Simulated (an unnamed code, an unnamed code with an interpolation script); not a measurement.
# From a coarse GW mesh to bands everywhere: Na2H4Pt (I4/mmm)

Wanted: quasiparticle gap and band widths of Na2H4Pt (I4/mmm) over the whole zone.

Program: the unnamed code. Level of theory: LDA, Wannier functions and G0W0, plane waves, PAW. Results are calculated unless marked as measured.

## Step 1: Starting point

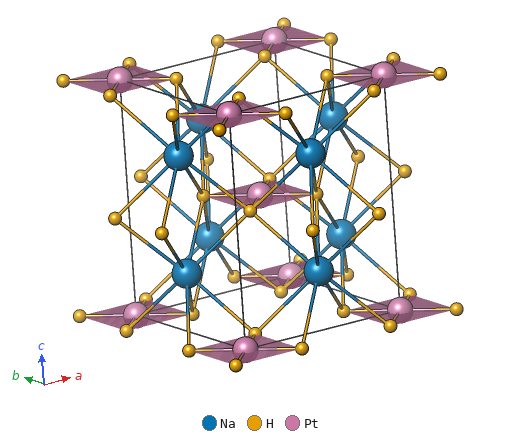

The starting structure, seen from a free direction (sodium blue, hydrogen orange, platinum pink). This picture shows the conventional cell, with its axes. Some periodic images of atoms are drawn too.

The cell and positions come from the Crystallography Open Database and are kept as given unless a step says otherwise. Spin-orbit coupling is left out unless a step names it.

## Step 2: LDA bands

Levels along a band path, at the cheap level, show where the edges lie and whether the meshes to come will hold them.

This step: DFT, LDA, plane waves, PAW; PAW set soft_1.

Contents of input.yaml:

```yaml
crystal:
  lattice:
    - [-2.635, 2.635, 3.4]
    - [2.635, -2.635, 3.4]
    - [2.635, 2.635, -3.4]
  atoms:
    - { symbol: Na, position: [0.75, 0.25, 0.5] }
    - { symbol: Na, position: [0.25, 0.75, 0.5] }
    - { symbol: H, position: [0.214, 0.214, 0.428] }
    - { symbol: H, position: [0.214, 0.786, 0.0] }
    - { symbol: H, position: [0.786, 0.786, 0.572] }
    - { symbol: H, position: [0.786, 0.214, 0.0] }
    - { symbol: Pt, position: [0.0, 0.0, 0.0] }
kpoints:
  mp_grid: { grid: [4, 4, 4] }
  band_path:
    path:
      - [[0.0, 0.0, 0.0], [0.0, 0.0, 0.5], [0.25, 0.25, 0.25], [0.0, 0.5, 0.0], [0.0, 0.0, 0.0], [0.5, 0.5, -0.5], [0.40015625, 0.59984375, -0.40015625]]
      - [[-0.40015625, 0.40015625, 0.40015625], [0.0, 0.0, 0.0]]
      - [[0.0, 0.0, 0.5], [-0.3003125, 0.3003125, 0.5]]
      - [[0.5, 0.5, -0.3003125], [0.5, 0.5, -0.5]]
    npoints: 10
hamiltonian:
  xc: lda
  pseudopotentials: { kind: paw, paw: { folder: soft_1 }, xc_functional: pbe }
scf:
  occupations: { method: fermi_dirac, width: 0.02 }
  n_extra_bands: 50
output:
  eigenvalues: true
  fatbands: true
  write_density: true
  write_potential: true
  elf: true
  volumetric_format: npy
```

On the command line:

```sh
$ dft run input.yaml --threads 8 --pin off --max-ram 18432MiB --backend cpu --events-out ev --progress --plain --runs-dir out
```

Numbers of over 12 decimals in the logs are rounded to 6 here.

The program printed:

```text
scf.n_extra_bands = 50 over 20 filled bands (N_el = 40.0): the run solves 70 bands
Engine: dft, x86_64-unknown-linux-gnu
Pseudopotentials: kind: paw
Pseudopotential: Na, paw, valence charge 9, recommended cutoff 420 eV (normal), soft_1/Na.paw
Pseudopotential: H, paw, valence charge 1, recommended cutoff 420 eV (normal), soft_1/H.paw
Pseudopotential: Pt, paw, valence charge 18, recommended cutoff 420 eV (normal), soft_1/Pt.paw
Functional definition: SPW92
  exchange = slater_x
  correlation = pw_c
Crystal: 7 atoms, lattice volume = 94.428 Å³
Basis set: ecut = 420 eV, 1819 PW (Γ)
Bands: 70, of which v1, the nominal top of the filled ones, is band 20 counted from 1 (19 counted from 0)
Symmetry: 16 space group operations
Space group: I4/mmm (ITA 139), of the structure as read, at distance tolerance 4.6e-5 Å
k-points: 13 of 64
Non-local potential: Na, projectors of the file, l = 0: 3, l = 1: 2, l = 2: 1
Non-local potential: H, projectors of the file, l = 0: 2, l = 1: 1
Non-local potential: Pt, projectors of the file, l = 0: 3, l = 1: 2, l = 2: 2, l = 3: 1
PAW form: soft (Blöchl's): semilocal exchange-correlation on the pseudo side does not see the compensation charge
PAW frozen core: Na, regenerated for the run's functional, and the local potential with it (the file was generated under x = pbe(κ = 0.804, μ = 0.219515), c = pbe(β = 0.066725))
PAW frozen core: Pt, regenerated for the run's functional, and the local potential with it (the file was generated under x = pbe(κ = 0.804, μ = 0.219515), c = pbe(β = 0.066725))
PAW one-centre angular grid: Na, 110 points (default); XC on 64 Gauss nodes
PAW one-centre angular grid: H, 110 points (default); XC on 64 Gauss nodes
PAW one-centre angular grid: Pt, 590 points (default); XC on 64 Gauss nodes
Initial density: superposition of atomic densities (chi_scale 0.1, normalization cell, long waves kept (reshape's long-wave potential 0.00 eV rms))
Initial wavefunctions: pseudopotential atomic-orbital guess
Functional: x = slater, c = lda
SCF iter   1: F=—  HF=-15249.235528 eV  |F-HF|=—  |Δ(HF+E_count)|=         —  Δρ=1.32e-1  dr2=2.26e1  ethr=3.10e-3  ⟨swp⟩=4.8  Hψ=3091  notcnv=0  defer=489
preconditioner: auto → LDOS  [insulator: Δε(μ)=0.945 eV  Ē_g=22.637 eV  σ=0.020 eV  W_gap=0.82  n_scr=14 (ndim 8)  ℏωp=15.3 eV  f_vac=0.016  D(μ)=1.35/eV (n_scr^D=8)  ε∞_Penn≈1.5  β→1.0]
SCF iter   2: F=—  HF=-15250.295268 eV  |F-HF|=—  |Δ(HF+E_count)|=    1.06e0  Δρ=1.36e-1  dr2=2.14e1  ethr=3.10e-3  ⟨swp⟩=3.9  Hψ=1571  notcnv=0  defer=571
preconditioner: auto → none  [insulator: Δε(μ)=2.589 eV  Ē_g=33.107 eV  σ=0.020 eV  W_gap=1.00  n_scr=14 (ndim 8)  ℏωp=20.2 eV  f_vac=0.170  D(μ)=0.00/eV (n_scr^D=0)  ε∞_Penn≈1.4  β→0.5]
SCF iter   3: F=—  HF=-15244.519776 eV  |F-HF|=—  |Δ(HF+E_count)|=    5.78e0  Δρ=1.90e-2  dr2=5.16e-1  ethr=3.10e-3  ⟨swp⟩=3.0  Hψ=1430  notcnv=0  defer=571
SCF iter   4: F=—  HF=-15244.421373 eV  |F-HF|=—  |Δ(HF+E_count)|=   9.84e-2  Δρ=7.77e-3  dr2=8.19e-2  ethr=1.29e-3  ⟨swp⟩=2.2  Hψ=1144  notcnv=0  defer=563
SCF iter   5: F=—  HF=-15244.404851 eV  |F-HF|=—  |Δ(HF+E_count)|=   1.65e-2  Δρ=2.10e-3  dr2=6.32e-3  ethr=2.05e-4  ⟨swp⟩=2.0  Hψ=780  notcnv=0  defer=564
SCF iter   6: F=—  HF=-15244.403680 eV  |F-HF|=—  |Δ(HF+E_count)|=   1.17e-3  Δρ=4.01e-4  dr2=2.22e-4  ethr=1.58e-5  ⟨swp⟩=2.0  Hψ=495  notcnv=0  defer=568
SCF iter   7: F=—  HF=-15244.403637 eV  |F-HF|=—  |Δ(HF+E_count)|=   4.26e-5  Δρ=9.86e-5  dr2=1.83e-5  ethr=5.55e-7  ⟨swp⟩=2.1  Hψ=431  notcnv=0  defer=568
SCF iter   8: F=—  HF=-15244.403622 eV  |F-HF|=—  |Δ(HF+E_count)|=   1.56e-5  Δρ=1.99e-5  dr2=6.46e-7  ethr=4.57e-8  ⟨swp⟩=1.9  Hψ=472  notcnv=0  defer=568
SCF iter   9: F=-15244.403622 eV  HF=-15244.403622 eV  |F-HF|=1.63e-8  |Δ(HF+E_count)|=   1.65e-7  Δρ=3.94e-6  dr2=2.01e-8  ethr=2.50e-10  ⟨swp⟩=9.6  Hψ=5600  notcnv=0
SCF 1 converged in 9 iterations: F = -15244.403622 eV  dr2 = 2.01e-8
[...]
NSCF: frozen V_eff on 94 k-points
SCF converged after 9 iterations
Free energy (F): -15244.403622 eV
Harris-Foulkes:  -15244.403622 eV  (|F-HF|=1.63e-8)
Internal energy: -15244.403622 eV  (E = F + TS)
E sigma→0 (E₀):  -15244.403622 eV
Fermi energy:    3.308791 eV
--- Per-component energies (eV) ---
  E_band       = -892.010751
  E_kinetic    = 878.313171
  E_local      = -6042.283998  (includes V_loc(G=0)·N_el)
  E_nonlocal   = 770.507983
  E_hartree    = 2219.703370
  E_xc         = -339.165419
  E_vxc        = -411.974599  (∫ρ·V_xc dr)
  E_paw        = -9758.880494  (= ΣΔE_a)
  E_vpaw       = -525.984694  (= ΣTr[D̂ρ^β])
  E_aug_tail   = -0.002813  (compensation charges beyond the density's cutoff)
  E_ewald      = -2973.341108
  E_core_change = 0.745688  (= ΣΔE_core)
  E_smearing   = -0.000000  (= −TS)
  E_closure    = -0.000000  (closes the sum)
  Σ components = -15244.403622   (vs F -15244.403622, Δ=0.00e0)
--- Band table (eV; the first three rows and the last of 13) ---
  k-point 0: bands = [... 16 lower, 1.5560, 1.6476, 1.9495, 1.9495, 8.4723, 8.7042, 9.5446, 10.2849, ... 46 higher]
  k-point 1: bands = [... 16 lower, 1.4871, 1.6678, 1.7550, 2.1883, 7.2886, 7.3972, 9.7112, 9.9186, ... 46 higher]
  k-point 2: bands = [... 16 lower, 1.4183, 1.4754, 1.7974, 1.9921, 6.3317, 6.4621, 9.4261, 10.6318, ... 46 higher]
  k-point 12: bands = [... 16 lower, 1.2352, 1.7919, 1.7919, 2.2898, 4.2910, 6.8694, 8.5042, 10.5555, ... 46 higher]
```

Elapsed: 2.9 s, on 8 threads of AMD EPYC 7B13 (Zen 3), shared host; peak memory 0.72 GiB.

The column dr2 measures how far the density is from self-consistency, as an energy; F and HF (Harris–Foulkes) agree once it is small.

This step gave:

```yaml
filled_bands: 20
gap: 1.972 eV
valence_top_at: k = (0.500, 0.500, -0.340)
conduction_bottom_at: M
least_direct_gap: 2.001 eV
```

The gap is indirect, with the least direct gap 0.03 eV higher.

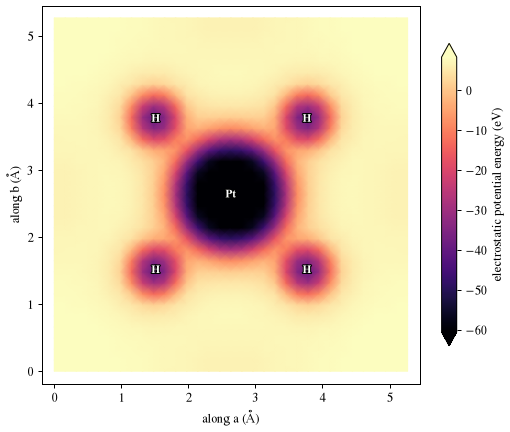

Electrostatic potential energy in the ab plane of the conventional cell at fractional z = 0.000, with atoms of H and Pt within 0.2 Å of it. With pseudopotentials it is smooth inside the atoms' cores, unlike the true potential. The map starts off the cell's origin, so that atoms lie inside it.

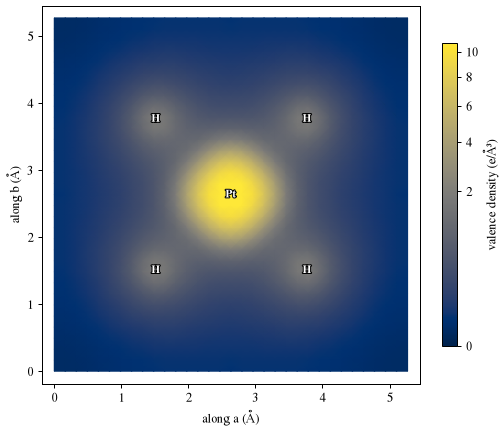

Valence density in the ab plane of the conventional cell at fractional z = 0.000, with atoms of H and Pt within 0.2 Å of it. It is the smooth field of the valence electrons, not physical close to the nuclei. The map starts off the cell's origin, so that atoms lie inside it. The colour scale is stretched toward low values.

## Step 3: Wannier functions (H:1s Na:3s Pt:6s Pt:5d) on 8×8×8

Localised functions give a small Hamiltonian that interpolates between mesh points at no cost.

This step: maximally localised Wannier functions, LDA, plane waves, PAW; PAW set soft_1.

input.yaml, the sections that differ from step 2:

```yaml
kpoints:
  mp_grid: { grid: [4, 4, 4] }
scf:
  occupations: { method: fixed }
  n_extra_bands: 50
output:
  wannier:
    kmesh: [8, 8, 8]
    projections:
      - { species: H, l: s, shell: 1 }
      - { species: Na, l: s, shell: 3 }
      - { species: Pt, l: s, shell: 6 }
      - { species: Pt, l: d, shell: 5 }
    minimise: true
    write_hr: true
    seedname: w
    conv_tol: 1.0e-06
    max_iter: 20000
    stability_check: false
    disentanglement:
      window: [-3.74, 20.38]
      frozen_window: [-3.74, 6.29]
      conv_tol: 1.0e-08
# crystal, hamiltonian: as in step 2
```

The program printed:

```text
[...]
Crystal: 7 atoms, lattice volume = 94.428 Å³
Basis set: ecut = 420 eV, 1819 PW (Γ)
Bands: 70, of which v1, the nominal top of the filled ones, is band 20 counted from 1 (19 counted from 0)
Symmetry: 16 space group operations
[...]
k-points: 13 of 64
[...]
SCF iter   1: F=—  HF=-15249.232232 eV  |F-HF|=—  |Δ(HF+E_count)|=         —  Δρ=1.31e-1  dr2=2.25e1  ethr=3.10e-3  ⟨swp⟩=4.0  Hψ=2929  notcnv=0  defer=588
[...]
SCF iter  10: F=-15244.403622 eV  HF=-15244.403622 eV  |F-HF|=2.81e-9  |Δ(HF+E_count)|=   5.77e-7  Δρ=1.32e-6  dr2=3.18e-9  ethr=2.50e-10  ⟨swp⟩=9.0  Hψ=5927  notcnv=0
SCF 1 converged in 10 iterations: F = -15244.403622 eV  dr2 = 3.18e-9
[...]
NSCF: frozen V_eff on 63 k-points
the Wannier pass solved 63 of the 512 points of its mesh, and has the states at the others by symmetry: states obtained by the crystal's operations at points that were solved too leave a residual of 6.04e-13 eV (read by the count's bands and the next), within 6.67e-6 eV
SCF converged after 10 iterations
Free energy (F): -15244.403622 eV
[...]
Internal energy: -15244.403622 eV  (E = F + TS)
E sigma→0 (E₀):  -15244.403622 eV
Fermi energy:    2.291855 eV
[...]
--- Band table (eV; the first three rows and the last of 13) ---
  k-point 0: bands = [... 16 lower, 1.5559, 1.6476, 1.9494, 1.9494, 8.4723, 8.7041, 9.5445, 10.2849, ... 46 higher]
  k-point 1: bands = [... 16 lower, 1.4871, 1.6678, 1.7550, 2.1883, 7.2886, 7.3972, 9.7112, 9.9186, ... 46 higher]
  k-point 2: bands = [... 16 lower, 1.4182, 1.4754, 1.7973, 1.9920, 6.3317, 6.4620, 9.4261, 10.6318, ... 46 higher]
  k-point 12: bands = [... 16 lower, 1.2351, 1.7918, 1.7918, 2.2898, 4.2909, 6.8694, 8.5042, 10.5555, ... 46 higher]
Wannier search: line search 1 of at most 20000: gauge-dependent spread (as the search counts it) 41.4281906 Å², largest recent change 5.3e-1 Å² against conv_tol 1.0e-6 Å², 0 stops escaped
[...]
WARN: <dir> 560 periodic images of 560 elements of H(R) lie 4.88e-4 to 1.95e-3 Å beyond their element's nearest image, near the 9.77e-4 Å window within which an element is shared among its images; whether they share it moves the interpolated H(k) by 1.6e-3 eV (Frobenius norm, root mean square over the Brillouin zone); at the model's own mesh points H(k) does not change
```

It took 58 s on 8 threads; peak memory 1.7 GiB; 5 min of CPU time.

This step gave:

| Item | Value |
| --- | --- |
| gauge-invariant spread | 16.97 Å² |
| diagonal spread | 0.003442 Å² |
| off-diagonal spread | 1.382 Å² |
| total spread | 18.35 Å² |
| least projectability | 2.16e-7 |
| localisation steps | 4519 |
| disentanglement steps | 2882 |
| r.m.s. interpolation error | 0.003501 eV |
| r.m.s. error near the gap | 0.003906 eV |

Near the gap the model misses directly solved bands by 3.9 meV r.m.s. and by 45 meV at most in the window tested. This tests the starting bands, not the corrections carried with them.

Wannier functions, by row:

| function | x (Å) | y (Å) | z (Å) | spread (Å²) | nearest atom | distance (Å) |
| --- | --- | --- | --- | --- | --- | --- |
| 1 | 1.091 | 1.213 | 0 | 1.233 | H3 | 0.093 |
| 2 | 1.612 | -1.515 | 3.4 | 1.282 | H4 | 0.105 |
| 3 | 1.612 | 1.515 | 3.4 | 1.282 | H5 | 0.105 |
| 4 | -1.543 | 1.422 | 3.4 | 1.233 | H6 | 0.093 |
| 5 | -2.351 | 2.634 | 1.998 | 2.901 | Pt7 | 1.43 |
| 6 | 2.683 | 0 | 0 | 1.97 | Na1 | 1.701 |
| 7 | 0.284 | -0.001 | 1.402 | 2.901 | Pt7 | 1.43 |
| 8 | 0.089 | 0 | -0.001 | 1.118 | Pt7 | 0.089 |
| 9 | -0.117 | 0 | 0.001 | 1.209 | Pt7 | 0.117 |
| 10 | 0 | 0 | 0 | 1.12 | Pt7 | 0.001 |
| 11 | -0.031 | 0 | 0 | 1.047 | Pt7 | 0.031 |
| 12 | 0.021 | 0 | 0 | 1.059 | Pt7 | 0.021 |

Frozen up to 3.97 eV; above it the model need not follow the bands. Electronic bands along the path, in eV, zero at the valence-band top:

| point | band 17 | band 18 | band 19 | band 20 | band 21 | band 22 | band 23 | band 24 |
| --- | --- | --- | --- | --- | --- | --- | --- | --- |
| Γ | -0.76 | -0.67 | -0.37 | -0.37 | 6.41 | 7.43 | 8.42 | 10.51 |
| X | -0.90 | -0.84 | -0.52 | -0.33 | 4.19 | 4.39 | 9.25 | 11.28 |
| P | -1.06 | -0.54 | -0.54 | -0.28 | 2.77 | 7.75 | 9.17 | 9.85 |
| N | -0.79 | -0.64 | -0.36 | -0.22 | 4.43 | 6.74 | 8.21 | 8.95 |
| Γ | -0.76 | -0.67 | -0.37 | -0.37 | 6.41 | 7.43 | 8.42 | 10.51 |
| M | -1.08 | -0.53 | -0.53 | -0.03 | 1.97 | 5.26 | 8.25 | 8.29 |
| S | -0.90 | -0.60 | -0.55 | 0.00 | 2.28 | 6.02 | 7.83 | 8.43 |
| jump to S0 | -0.90 | -0.60 | -0.55 | 0.00 | 2.28 | 6.02 | 7.83 | 8.43 |
| Γ | -0.76 | -0.67 | -0.37 | -0.37 | 6.41 | 7.43 | 8.42 | 10.51 |
| jump to X | -0.90 | -0.84 | -0.52 | -0.33 | 4.19 | 4.39 | 9.25 | 11.28 |
| R | -1.04 | -0.69 | -0.53 | 0.00 | 2.58 | 6.42 | 7.34 | 8.99 |
| jump to G | -1.04 | -0.69 | -0.53 | 0.00 | 2.58 | 6.42 | 7.33 | 8.99 |
| M | -1.08 | -0.53 | -0.53 | -0.03 | 1.97 | 5.26 | 8.25 | 8.29 |

The same for Kohn-Sham, solved directly:

| point | band 17 | band 18 | band 19 | band 20 | band 21 | band 22 | band 23 | band 24 |
| --- | --- | --- | --- | --- | --- | --- | --- | --- |
| Γ | -0.76 | -0.67 | -0.37 | -0.37 | 6.15 | 6.38 | 7.23 | 7.97 |
| X | -0.90 | -0.84 | -0.52 | -0.33 | 4.01 | 4.14 | 7.11 | 8.31 |
| P | -1.06 | -0.54 | -0.54 | -0.28 | 2.77 | 6.72 | 8.04 | 8.04 |
| N | -0.79 | -0.64 | -0.36 | -0.22 | 4.37 | 5.79 | 6.64 | 7.34 |
| Γ | -0.76 | -0.67 | -0.37 | -0.37 | 6.15 | 6.38 | 7.23 | 7.97 |
| M | -1.08 | -0.53 | -0.53 | -0.03 | 1.97 | 4.55 | 6.18 | 8.24 |
| S | -0.90 | -0.60 | -0.55 | 0.00 | 2.29 | 5.04 | 6.56 | 7.25 |
| S0 | -0.90 | -0.60 | -0.55 | 0.00 | 2.29 | 5.04 | 6.56 | 7.25 |
| Γ | -0.76 | -0.67 | -0.37 | -0.37 | 6.15 | 6.38 | 7.23 | 7.97 |
| X | -0.90 | -0.84 | -0.52 | -0.33 | 4.01 | 4.14 | 7.11 | 8.31 |
| R | -1.04 | -0.69 | -0.53 | 0.00 | 2.57 | 5.49 | 6.59 | 6.80 |
| G | -1.04 | -0.69 | -0.53 | 0.00 | 2.57 | 5.49 | 6.59 | 6.80 |
| M | -1.08 | -0.53 | -0.53 | -0.03 | 1.97 | 4.55 | 6.18 | 8.24 |

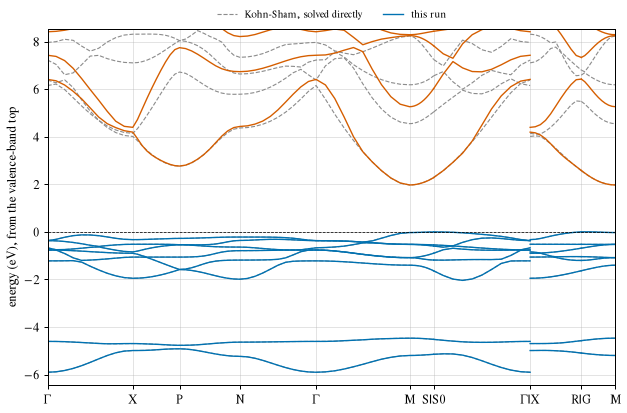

Electronic bands along the path; lines of filled and empty bands in two colours; dashed: Kohn-Sham, solved directly.

(Part 1 of 2 ends here.)

[Paths, hosts, dates, memory and timing lines, banners, echoed tables and standing remarks are left out of the program output.]

[Logs are printed without paths, hosts, clocks, repeated set-up lines and the standing remarks that a program may print on its own settings, such as how far it seeks lower states.]

[Runs of the session that timed out or met a known fault of the program may be left out.]

[Hosts, paths, dates, database ids (printed as entryN), source tags and the programs' standing remarks are cut or masked in the printed files.]
